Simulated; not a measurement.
## GaP (F-43m): vibrational entropy S against temperature, fitted and tested on a withheld row

System: GaP (F-43m), 1 Ga and 1 P in the cell. Cell as run: a = 3.894, b = 3.894, c = 3.894 Å, angles 60.0, 60.0, 60.0°, 2 atoms. From the study “GaP (F-43m): phonons and vibrational spectra”.

Method: DFT PBE, scalar-relativistic, plane waves, PAW; PAW set soft_1. Settings shared by all rows: cutoff 420 eV, 12×12×12 k-mesh, 4×4×4 q-mesh, fixed occupations, PAW set soft 1. The program's warnings: phonon interpolation lacks quadrupole term. Without the field, the optical modes at Γ form one degenerate level at 345 cm⁻¹. With the macroscopic field of the longitudinal modes the top of the zone-centre spectrum lies at 379 cm⁻¹, against 345 cm⁻¹ without it. These are harmonic frequencies at zero temperature: anharmonic shifts, linewidths and thermal expansion are left out.

Harmonic thermodynamic functions per atom, from the density of states. Interpolated from a 4×4×4 q mesh.

The table, with one value held back:

```csv
temperature (K),vibrational entropy S (J/mol-atom/K)
0,0.00
50,2.26
100,7.77
200,18.47
300,26.85
400,33.36
500,?
600,42.98
700,46.71
800,49.97
900,52.86
1000,55.45
```

Q: What vibrational entropy S should the row at temperature = 500 K hold? Fit a suitable law to the other rows.

**Law.** At high temperature the harmonic entropy is S = 3R [ln(T/θ₀) + 1] + b/T², with kθ₀ the geometric mean of ħω, so S − 3R ln T is a straight line in 1/T² (3R = 24.943 J/(mol K), T in K). Only rows from 300 K up are used. In symbols, S − 3R ln T = c0 + c1 (10⁴/T²), with vibrational entropy S in J/mol-atom/K.

**Fit.** Least squares on 7 rows: the means are 0.0371096 for 10⁴/T² and -116.46 for S − 3R ln T; the sums about the means are Sxx = 0.00829651 and Sxy = 0.117402. So c1 = Sxy/Sxx = 14.1508 and c0 = -116.46 − c1 × 0.0371096 = -116.985.

```csv
temperature (K),10⁴/T²,S − 3R ln T,computed,fit,computed − fit
300,0.11111,-115.4217,26.85,26.859,-0.009
400,0.0625,-116.0875,33.36,33.347,0.013
600,0.027778,-116.5812,42.98,42.969,0.011
700,0.020408,-116.6962,46.71,46.710,0.000
800,0.015625,-116.7669,49.97,49.973,-0.003
900,0.012346,-116.8149,52.86,52.865,-0.005
1000,0.01,-116.8529,55.45,55.459,-0.009
```

The intercept is 3R (1 − ln θ₀), so θ₀ = exp(1 − c0/3R) = 296 K, or 206 cm⁻¹.

**Prediction.** At temperature = 500 K, 10⁴/T² = 0.04, the fit gives S − 3R ln T = -116.4190, so the law predicts 38.594 J/mol-atom/K. The computed value is 38.60 J/mol-atom/K, within one unit of its last digit of the prediction. The row lies between fitted rows, so this is an interpolation.

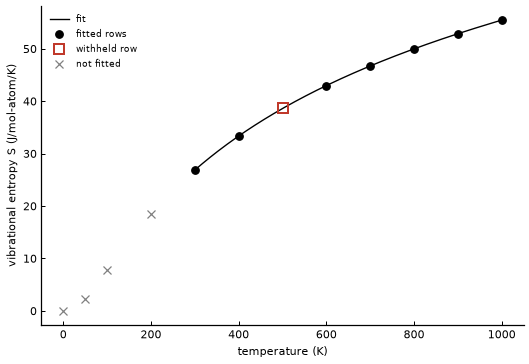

The rows, the fitted law and the withheld row.

Measured cost: 2 min on 4 threads of Intel Xeon Platinum 8488C (Sapphire Rapids), shared host (DFPT phonons, PBE, GaP, 2 atoms, k-mesh 12×12×12, cutoff 420 eV, q-mesh 4×4×4).

[Logs are printed without paths, hosts, clocks, repeated set-up lines and the standing remarks that a program may print on its own settings, such as how far it seeks lower states.]

[Hosts, paths, dates, database ids (printed as entryN), source tags and the programs' standing remarks are cut or masked in the printed files.]
